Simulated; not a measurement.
# CH7AlBFGe: one molecule under many settings

How do the results and run time of CH7AlBFGe respond when the settings are drawn wide?

Program: an electronic-structure code, Gaussian basis. Level of theory: the settings change from run to run. These are calculated values, not measurements.

## 1. The geometry

The geometry comes from an earlier relaxation with PBE0-D4 in a triple-zeta def2 set; it is a stationary point, not always the lowest conformer.

SMILES `C[B]([GeH3])[AlH][F]`, 12 atoms, charge 0, spin multiplicity 1.

Atoms are counted from 1 here; the program's logs count them from 0.

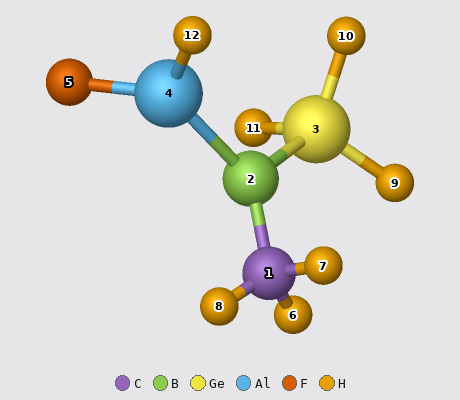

The structure; carbon purple, boron green, germanium yellow, aluminium blue, fluorine orange, hydrogen amber; atoms are numbered from 1 in the order of the file.

## 2. r2SCANh/def2-mTZVP

This run has finite nuclei, D4 dispersion.

Contents of in.yaml:

```yaml
crystal:
  periodic: [false, false, false]
  atoms:
    - {symbol: C, position_ang: [-0.917507, 0.149462, 1.464388]}
    - {symbol: B, position_ang: [-0.173618, -0.138510, 0.128193]}
    - {symbol: Ge, position_ang: [1.410924, 1.102020, -0.376899]}
    - {symbol: Al, position_ang: [-0.709367, -1.639560, -1.278651]}
    - {symbol: F, position_ang: [0.111419, -3.078651, -1.207842]}
    - {symbol: H, position_ang: [-0.343172, 0.681372, 2.227514]}
    - {symbol: H, position_ang: [-1.696059, 0.864494, 1.134129]}
    - {symbol: H, position_ang: [-1.456732, -0.684342, 1.918588]}
    - {symbol: H, position_ang: [1.453717, 2.418836, 0.427052]}
    - {symbol: H, position_ang: [1.456725, 1.459059, -1.877190]}
    - {symbol: H, position_ang: [2.715369, 0.331622, -0.075413]}
    - {symbol: H, position_ang: [-1.774898, -1.521000, -2.450069]}
basis:
  gaussian: {orbitals: def2-mTZVP, nuclear_model: gaussian}
hamiltonian: {xc: {name: r2SCANh}, dispersion: d4}
output: {forces: true}
```

Run with:

```bash
$ dft run in.yaml --threads 4 --pin off --events-out ev --progress --plain --max-ram 10444MiB
```

Standard output, shortened:

```text
Functional definition: r2SCANh
  name "r2SCANh"
  cite "Bursch, Neugebauer, Ehlert & Grimme, J. Chem. Phys. 156, 134105 (2022) doi:10.1063/5.0086040"
  cite "Furness, Kaplan, Ning, Perdew & Sun, J. Phys. Chem. Lett. 11, 8208 (2020) doi:10.1021/acs.jpclett.0c02405"
  cite "Furness, Kaplan, Ning, Perdew & Sun, J. Phys. Chem. Lett. 11, 9248 (2020) doi:10.1021/acs.jpclett.0c03077"
  parent r2scan
[...]
1285 factors; integrals over basis functions are off by at most 1.1e-3 eV
[...]
mean field -67657.88817243 eV, -2486.3815301731 hartree, gradient 4.5e-5 eV, S^2 0.000000; 0 other end points of the search recorded, 0 dependent functions left out
[...]
reference -67657.88818710 eV, -2486.3815307124 hartree; 36, 36 occupied and 100, 100 virtual orbitals, 1285 factors
Total energy: -67657.95418637 eV, -2486.3839561405 hartree
Atom 0 at    -0.917507     0.149462     1.464388 Å, force     0.010662     0.017321    -0.044872 eV/Å
Atom 1 at    -0.173618    -0.138510     0.128193 Å, force     0.059486    -0.005768    -0.025480 eV/Å
Atom 2 at     1.410924     1.102020    -0.376899 Å, force    -0.017407    -0.003449     0.007583 eV/Å
Atom 3 at    -0.709367    -1.639560    -1.278651 Å, force    -0.030959     0.013267    -0.012283 eV/Å
Atom 4 at     0.111419    -3.078651    -1.207842 Å, force     0.020384    -0.033420    -0.003586 eV/Å
Atom 5 at    -0.343172     0.681372     2.227514 Å, force    -0.047938    -0.022517    -0.003423 eV/Å
Atom 6 at    -1.696059     0.864494     1.134129 Å, force    -0.005500    -0.010915     0.064395 eV/Å
Atom 7 at    -1.456732    -0.684342     1.918588 Å, force     0.015296     0.052052     0.010754 eV/Å
Atom 8 at     1.453717     2.418836     0.427052 Å, force     0.015876    -0.037527    -0.029445 eV/Å
Atom 9 at     1.456725     1.459059    -1.877190 Å, force     0.018625    -0.007370     0.054217 eV/Å
Atom 10 at     2.715369     0.331622    -0.075413 Å, force    -0.041421     0.039533    -0.017779 eV/Å
Atom 11 at    -1.774898    -1.521000    -2.450069 Å, force     0.002896    -0.001208    -0.000080 eV/Å
Dipole moment:    -0.315187     0.327708     0.273421 e Å
```

Wall time 4.5 s (4 threads of Arm Neoverse V1, shared host).

Largest force 0.066 eV/Å, dipole 2.55 D.

## 3. revPBE/def2-TZVPD

This run has charge -1, multiplicity 2, restricted open-shell orbitals, atoms shaken by 0.08 Å, D4 dispersion.

Contents of in.yaml:

```yaml
crystal:
  periodic: [false, false, false]
  atoms:
    - {symbol: C, position_ang: [-0.865065, 0.149338, 1.521469]}
    - {symbol: B, position_ang: [-0.147023, -0.163963, 0.024602]}
    - {symbol: Ge, position_ang: [1.437020, 1.138320, -0.233492]}
    - {symbol: Al, position_ang: [-0.674299, -1.603444, -1.213494]}
    - {symbol: F, position_ang: [0.156270, -3.004738, -1.126768]}
    - {symbol: H, position_ang: [-0.293628, 0.571433, 2.164625]}
    - {symbol: H, position_ang: [-1.702887, 0.854827, 1.095607]}
    - {symbol: H, position_ang: [-1.452321, -0.595294, 1.737756]}
    - {symbol: H, position_ang: [1.467172, 2.504035, 0.403143]}
    - {symbol: H, position_ang: [1.434652, 1.569522, -1.876978]}
    - {symbol: H, position_ang: [2.718768, 0.418347, -0.022446]}
    - {symbol: H, position_ang: [-1.673951, -1.559826, -2.319313]}
basis:
  gaussian: {orbitals: def2-TZVPD}
total_charge: -1
magnetization: {spin_polarized: false, initial_magnetization: 1}
hamiltonian: {xc: {name: revPBE}, dispersion: d4}
output: {forces: true}
```

Same command.

Standard output, shortened:

```text
Functional definition: revPBE
  name "revPBE"
  cite "Zhang & Yang, Phys. Rev. Lett. 80, 890 (1998) doi:10.1103/PhysRevLett.80.890"
  cite "Perdew, Burke & Ernzerhof, Phys. Rev. Lett. 77, 3865 (1996) doi:10.1103/PhysRevLett.77.3865"
[...]
1530 factors; their error is unknown
[...]
mean field -67654.53630154 eV, -2486.2583511900 hartree, gradient 1.6e-5 eV, S^2 0.750000; 7 other end points of the search recorded, 0 dependent functions left out
[...]
reference -67654.53639772 eV, -2486.2583547244 hartree; 37, 36 occupied and 237, 238 virtual orbitals, 1530 factors
Total energy: -67655.31050519 eV, -2486.2868026493 hartree
Atom 0 at    -0.865065     0.149338     1.521469 Å, force    -2.392599     2.004060    -8.481529 eV/Å
Atom 1 at    -0.147023    -0.163963     0.024602 Å, force     0.211274     1.250915     1.925423 eV/Å
Atom 2 at     1.437020     1.138320    -0.233492 Å, force    -1.901134    -0.690801    -2.596834 eV/Å
Atom 3 at    -0.674299    -1.603444    -1.213494 Å, force     0.455832     1.653177     0.900419 eV/Å
Atom 4 at     0.156270    -3.004738    -1.126768 Å, force     0.906226    -2.286224    -0.217230 eV/Å
Atom 5 at    -0.293628     0.571433     2.164625 Å, force     3.594439     2.753754     4.764529 eV/Å
Atom 6 at    -1.702887     0.854827     1.095607 Å, force     1.245618    -0.136700     1.034091 eV/Å
Atom 7 at    -1.452321    -0.595294     1.737756 Å, force    -2.847132    -4.690322     2.291819 eV/Å
Atom 8 at     1.467172     2.504035     0.403143 Å, force     0.119434     0.901727     0.689564 eV/Å
Atom 9 at     1.434652     1.569522    -1.876978 Å, force     0.384338    -0.176584     1.033607 eV/Å
Atom 10 at     2.718768     0.418347    -0.022446 Å, force     1.618798    -0.305055     0.232529 eV/Å
Atom 11 at    -1.673951    -1.559826    -2.319313 Å, force    -1.395095    -0.277945    -1.576387 eV/Å
Dipole moment:     0.121085     0.247474     0.304943 e Å
```

Wall time 21 s (4 threads of Arm Neoverse V1, shared host); peak memory 0.69 GiB.

Largest force 9.038 eV/Å.

## 4. r2SCAN0/pcseg-2

This run has multiplicity 3, finite nuclei, the search for lower states set to full.

Contents of in.yaml:

```yaml
crystal:
  periodic: [false, false, false]
  atoms:
    - {symbol: C, position_ang: [-0.917507, 0.149462, 1.464388]}
    - {symbol: B, position_ang: [-0.173618, -0.138510, 0.128193]}
    - {symbol: Ge, position_ang: [1.410924, 1.102020, -0.376899]}
    - {symbol: Al, position_ang: [-0.709367, -1.639560, -1.278651]}
    - {symbol: F, position_ang: [0.111419, -3.078651, -1.207842]}
    - {symbol: H, position_ang: [-0.343172, 0.681372, 2.227514]}
    - {symbol: H, position_ang: [-1.696059, 0.864494, 1.134129]}
    - {symbol: H, position_ang: [-1.456732, -0.684342, 1.918588]}
    - {symbol: H, position_ang: [1.453717, 2.418836, 0.427052]}
    - {symbol: H, position_ang: [1.456725, 1.459059, -1.877190]}
    - {symbol: H, position_ang: [2.715369, 0.331622, -0.075413]}
    - {symbol: H, position_ang: [-1.774898, -1.521000, -2.450069]}
basis:
  gaussian: {orbitals: pcseg-2, nuclear_model: gaussian}
magnetization: {spin_polarized: true, initial_magnetization: 2}
hamiltonian: {xc: {name: r2SCAN0}}
scf: {lower_state_search: full}
output: {forces: true}
```

Launched as before.

Standard output, shortened:

```text
Functional definition: r2SCAN0
  name "r2SCAN0"
  cite "Bursch, Neugebauer, Ehlert & Grimme, J. Chem. Phys. 156, 134105 (2022) doi:10.1063/5.0086040"
  cite "Furness, Kaplan, Ning, Perdew & Sun, J. Phys. Chem. Lett. 11, 8208 (2020) doi:10.1021/acs.jpclett.0c02405"
  cite "Furness, Kaplan, Ning, Perdew & Sun, J. Phys. Chem. Lett. 11, 9248 (2020) doi:10.1021/acs.jpclett.0c03077"
  parent r2scan
[...]
1526 factors; their error is unknown
[...]
mean field -67656.45332919 eV, -2486.3288006567 hartree, gradient 8.0e-5 eV, S^2 2.014392; 5 other end points of the search recorded, 0 dependent functions left out
[...]
reference -67656.45335078 eV, -2486.3288014501 hartree; 37, 35 occupied and 228, 230 virtual orbitals, 1526 factors
Total energy: -67656.45335078 eV, -2486.3288014501 hartree
Atom 0 at    -0.917507     0.149462     1.464388 Å, force    -1.256924     0.533097    -0.598682 eV/Å
[...]
Atom 2 at     1.410924     1.102020    -0.376899 Å, force     0.520326    -0.557048    -0.955059 eV/Å
Atom 3 at    -0.709367    -1.639560    -1.278651 Å, force     0.845727    -0.144547    -0.191593 eV/Å
Atom 4 at     0.111419    -3.078651    -1.207842 Å, force    -0.435819     0.557988    -0.030089 eV/Å
Atom 5 at    -0.343172     0.681372     2.227514 Å, force     0.139857    -0.360210    -0.087275 eV/Å
Atom 6 at    -1.696059     0.864494     1.134129 Å, force     0.050277    -0.177894     0.602536 eV/Å
Atom 7 at    -1.456732    -0.684342     1.918588 Å, force     0.232168     0.037737     0.134429 eV/Å
Atom 8 at     1.453717     2.418836     0.427052 Å, force    -0.363741    -0.293530     0.020034 eV/Å
Atom 9 at     1.456725     1.459059    -1.877190 Å, force     0.025125     0.017601     0.162351 eV/Å
Atom 10 at     2.715369     0.331622    -0.075413 Å, force    -0.061195     0.171231    -0.001865 eV/Å
Atom 11 at    -1.774898    -1.521000    -2.450069 Å, force     0.103373     0.009011     0.278609 eV/Å
Dipole moment:    -0.313004     0.230461     0.058481 e Å
```

Wall time 59 s (4 threads of Arm Neoverse V1, shared host); peak memory 1.2 GiB.

Largest force 1.491 eV/Å, dipole 1.89 D, ⟨S²⟩ 2.014.

## 5. wB97X-V/6-31G

Options: unrestricted orbitals, high accuracy.

Edit in.yaml of step 4 so:

```diff
@@ -16,6 +16,5 @@
 basis:
-  gaussian: {orbitals: pcseg-2, nuclear_model: gaussian}
-magnetization: {spin_polarized: true, initial_magnetization: 2}
-hamiltonian: {xc: {name: r2SCAN0}}
-scf: {lower_state_search: full}
-output: {forces: true}
+  gaussian: {orbitals: 6-31G}
+magnetization: {spin_polarized: true, initial_magnetization: 0}
+hamiltonian: {xc: {name: wB97X-V}}
+accuracy: high
```

Same command.

Standard output, shortened:

```text
Functional definition: wB97X-V
  name "wB97X-V"
  cite "Mardirossian & Head-Gordon, Phys. Chem. Chem. Phys. 16, 9904 (2014) doi:10.1039/C3CP54374A"
  cite "Becke, J. Chem. Phys. 107, 8554 (1997) doi:10.1063/1.475007"
  cite "Vydrov & Van Voorhis, J. Chem. Phys. 133, 244103 (2010) doi:10.1063/1.3521275"
[...]
      + integral(e_c_pw_opposite_spin*poly(b97_u_opposite, cos0, cos1)) + vv10(b, c)
1913 factors; integrals over basis functions are off by at most 1.7e-8 eV
459 factors; integrals over basis functions are off by at most 2.5e-9 eV
[...]
mean field -67640.99736132 eV, -2485.7608043137 hartree, gradient 6.6e-8 eV, S^2 0.000000; 0 other end points of the search recorded, 0 dependent functions left out
reference -67640.99736105 eV, -2485.7608043040 hartree; 36, 36 occupied and 47, 47 virtual orbitals, 1913 factors
Total energy: -67640.99736105 eV, -2485.7608043040 hartree
```

Wall time 46 s (4 threads of Arm Neoverse V1, shared host); peak memory 1 GiB.

⟨S²⟩ 0.000.

## 6. wB97X-V/def2-TZVP

This run has unrestricted orbitals, density fitting with def2-universal-jkfit, a grid of angular degree 23.

Edit in.yaml of step 5 so:

```diff
@@ -16,5 +16,5 @@
 basis:
-  gaussian: {orbitals: 6-31G}
+  gaussian: {orbitals: def2-TZVP, fitting: {mean_field: def2-universal-jkfit}, final_grid: {core_spheres: 8, valence_spheres: 7, degree: 23}}
 magnetization: {spin_polarized: true, initial_magnetization: 0}
 hamiltonian: {xc: {name: wB97X-V}}
-accuracy: high
+output: {forces: true}
```

Same command.

Standard output, shortened:

```text
Functional definition: wB97X-V
  name "wB97X-V"
  cite "Mardirossian & Head-Gordon, Phys. Chem. Chem. Phys. 16, 9904 (2014) doi:10.1039/C3CP54374A"
  cite "Becke, J. Chem. Phys. 107, 8554 (1997) doi:10.1063/1.475007"
  cite "Vydrov & Van Voorhis, J. Chem. Phys. 133, 244103 (2010) doi:10.1063/1.3521275"
[...]
      + integral(e_c_pw_opposite_spin*poly(b97_u_opposite, cos0, cos1)) + vv10(b, c)
747 factors; integrals over basis functions are off by at most 1.6e0 eV
747 factors; integrals over basis functions are off by at most 1.6e-6 eV
[...]
mean field -67654.92955283 eV, -2486.2728029081 hartree, gradient 3.0e-5 eV, S^2 0.000000; 0 other end points of the search recorded, 0 dependent functions left out
[...]
reference -67654.92955033 eV, -2486.2728028162 hartree; 36, 36 occupied and 184, 184 virtual orbitals, 747 factors
Total energy: -67654.92955033 eV, -2486.2728028162 hartree
[...]
Atom 2 at     1.410924     1.102020    -0.376899 Å, force     0.107473     0.048467     0.006412 eV/Å
Atom 3 at    -0.709367    -1.639560    -1.278651 Å, force    -0.113941     0.083795    -0.069875 eV/Å
Atom 4 at     0.111419    -3.078651    -1.207842 Å, force     0.063933    -0.119589     0.008484 eV/Å
Atom 5 at    -0.343172     0.681372     2.227514 Å, force     0.026650     0.005670     0.028883 eV/Å
Atom 6 at    -1.696059     0.864494     1.134129 Å, force    -0.015036     0.016212    -0.009685 eV/Å
Atom 7 at    -1.456732    -0.684342     1.918588 Å, force    -0.010300    -0.031704     0.022925 eV/Å
Atom 8 at     1.453717     2.418836     0.427052 Å, force    -0.014157    -0.048641    -0.030387 eV/Å
Atom 9 at     1.456725     1.459059    -1.877190 Å, force    -0.013731    -0.008356     0.044229 eV/Å
Atom 10 at     2.715369     0.331622    -0.075413 Å, force    -0.046881     0.030424    -0.006887 eV/Å
Atom 11 at    -1.774898    -1.521000    -2.450069 Å, force     0.030988    -0.003859     0.041741 eV/Å
Dipole moment:    -0.303575     0.294612     0.267283 e Å
```

Run time: 13 s. Hardware: 4 threads of Arm Neoverse V1, shared host; peak memory 0.96 GiB.

Largest force 0.215 eV/Å, dipole 2.40 D, ⟨S²⟩ 0.000.

## 7. SPW92/x2c-TZVPPall

This run has a grid of angular degree 11.

Edit in.yaml of step 6 so:

```diff
@@ -16,5 +16,4 @@
 basis:
-  gaussian: {orbitals: def2-TZVP, fitting: {mean_field: def2-universal-jkfit}, final_grid: {core_spheres: 8, valence_spheres: 7, degree: 23}}
-magnetization: {spin_polarized: true, initial_magnetization: 0}
-hamiltonian: {xc: {name: wB97X-V}}
+  gaussian: {orbitals: x2c-TZVPPall, final_grid: {core_spheres: 5, valence_spheres: 4, degree: 11}}
+hamiltonian: {xc: {name: SPW92}}
 output: {forces: true}
```

The command is unchanged.

Standard output, shortened:

```text
Functional definition: SPW92
  name "SPW92"
  cite "Dirac, Proc. Camb. Phil. Soc. 26, 376 (1930) doi:10.1017/S0305004100016108"
  cite "Slater, Phys. Rev. 81, 385 (1951) doi:10.1103/PhysRev.81.385"
  cite "Perdew & Wang, Phys. Rev. B 45, 13244 (1992) doi:10.1103/PhysRevB.45.13244"
[...]
1566 factors; their error is unknown
[...]
mean field -68115.83714790 eV, -2503.2108446127 hartree, gradient 2.9e-5 eV, S^2 0.000000; 0 other end points of the search recorded, 0 dependent functions left out
[...]
reference -68115.83719330 eV, -2503.2108462811 hartree; 36, 36 occupied and 245, 245 virtual orbitals, 1566 factors
Total energy: -68115.83719330 eV, -2503.2108462811 hartree
Relativity: scalar
Atom 0 at    -0.917507     0.149462     1.464388 Å, force     0.379820    -0.254743    -0.549310 eV/Å
Atom 1 at    -0.173618    -0.138510     0.128193 Å, force     0.041054     0.139927     0.165752 eV/Å
Atom 2 at     1.410924     1.102020    -0.376899 Å, force    -0.357277    -0.211219     0.096849 eV/Å
Atom 3 at    -0.709367    -1.639560    -1.278651 Å, force     0.131886     0.117739     0.173834 eV/Å
Atom 4 at     0.111419    -3.078651    -1.207842 Å, force     0.043039     0.024417    -0.041878 eV/Å
Atom 5 at    -0.343172     0.681372     2.227514 Å, force     0.163802     0.206873     0.187936 eV/Å
Atom 6 at    -1.696059     0.864494     1.134129 Å, force    -0.150319     0.244956    -0.018995 eV/Å
Atom 7 at    -1.456732    -0.684342     1.918588 Å, force    -0.171146    -0.200788     0.045030 eV/Å
Atom 8 at     1.453717     2.418836     0.427052 Å, force     0.079121    -0.085444    -0.054808 eV/Å
Atom 9 at     1.456725     1.459059    -1.877190 Å, force     0.020557    -0.034839     0.053260 eV/Å
Atom 10 at     2.715369     0.331622    -0.075413 Å, force    -0.112231     0.073055     0.005852 eV/Å
Atom 11 at    -1.774898    -1.521000    -2.450069 Å, force    -0.068307    -0.019933    -0.063523 eV/Å
Dipole moment:    -0.292255     0.325291     0.289159 e Å
```

Wall time 3.5 s (4 threads of Arm Neoverse V1, shared host).

Largest force 0.715 eV/Å, dipole 2.52 D.

## 8. RPBE/def2-TZVPD

Options: charge +1, multiplicity 2, atoms shaken by 0.03 Å, density fitting with def2-universal-jkfit, D4 dispersion.

Contents of in.yaml:

```yaml
crystal:
  periodic: [false, false, false]
  atoms:
    - {symbol: C, position_ang: [-0.911369, 0.186522, 1.456043]}
    - {symbol: B, position_ang: [-0.156257, -0.044045, 0.137586]}
    - {symbol: Ge, position_ang: [1.388259, 1.115617, -0.378602]}
    - {symbol: Al, position_ang: [-0.702748, -1.645846, -1.304648]}
    - {symbol: F, position_ang: [0.091508, -3.070358, -1.188108]}
    - {symbol: H, position_ang: [-0.324747, 0.704259, 2.220753]}
    - {symbol: H, position_ang: [-1.710356, 0.840897, 1.163605]}
    - {symbol: H, position_ang: [-1.418779, -0.661990, 1.910304]}
    - {symbol: H, position_ang: [1.445660, 2.451500, 0.415667]}
    - {symbol: H, position_ang: [1.416252, 1.447198, -1.942316]}
    - {symbol: H, position_ang: [2.718026, 0.336654, -0.029267]}
    - {symbol: H, position_ang: [-1.760580, -1.532457, -2.404154]}
basis:
  gaussian: {orbitals: def2-TZVPD, fitting: {mean_field: def2-universal-jkfit}}
total_charge: 1
magnetization: {spin_polarized: true, initial_magnetization: 1}
hamiltonian: {xc: {name: RPBE}, dispersion: d4}
```

The command is unchanged.

Standard output:

```text
Functional definition: RPBE
  name "RPBE"
  cite "Hammer, Hansen & Nørskov, Phys. Rev. B 59, 7413 (1999) doi:10.1103/PhysRevB.59.7413"
  cite "Perdew, Burke & Ernzerhof, Phys. Rev. Lett. 77, 3865 (1996) doi:10.1103/PhysRevLett.77.3865"
  parameter kappa = 0.804
  parameter beta = 0.06672455060314922
  exchange = rpbe_x(kappa = kappa, mu = beta*pi^2/3)
  correlation = pbe_c(beta = beta)
747 factors; integrals over basis functions are off by at most 1.6e0 eV
mean field evaluation 1: about -67630.7292 eV, gradient 7.3e1 eV
mean field evaluation 2: about -67462.5703 eV, gradient 1.9e2 eV
mean field evaluation 4: about -67648.6264 eV, gradient 1.9e1 eV
mean field evaluation 8: about -67650.4570 eV, gradient 2.8e-1 eV
mean field evaluation 16: about -67650.4550 eV, gradient 6.3e-4 eV
mean field -67650.45500560 eV, -2486.1083663306 hartree, gradient 1.9e-5 eV, S^2 0.753700; 2 other end points of the search recorded, 0 dependent functions left out
reference -67650.45506575 eV, -2486.1083685410 hartree; 36, 35 occupied and 238, 239 virtual orbitals, 747 factors
Total energy: -67651.13983968 eV, -2486.1335335188 hartree
```

It took 10 s on 4 threads of Arm Neoverse V1, shared host; peak memory 0.57 GiB.

⟨S²⟩ 0.754.

[end of part 1 of 2]
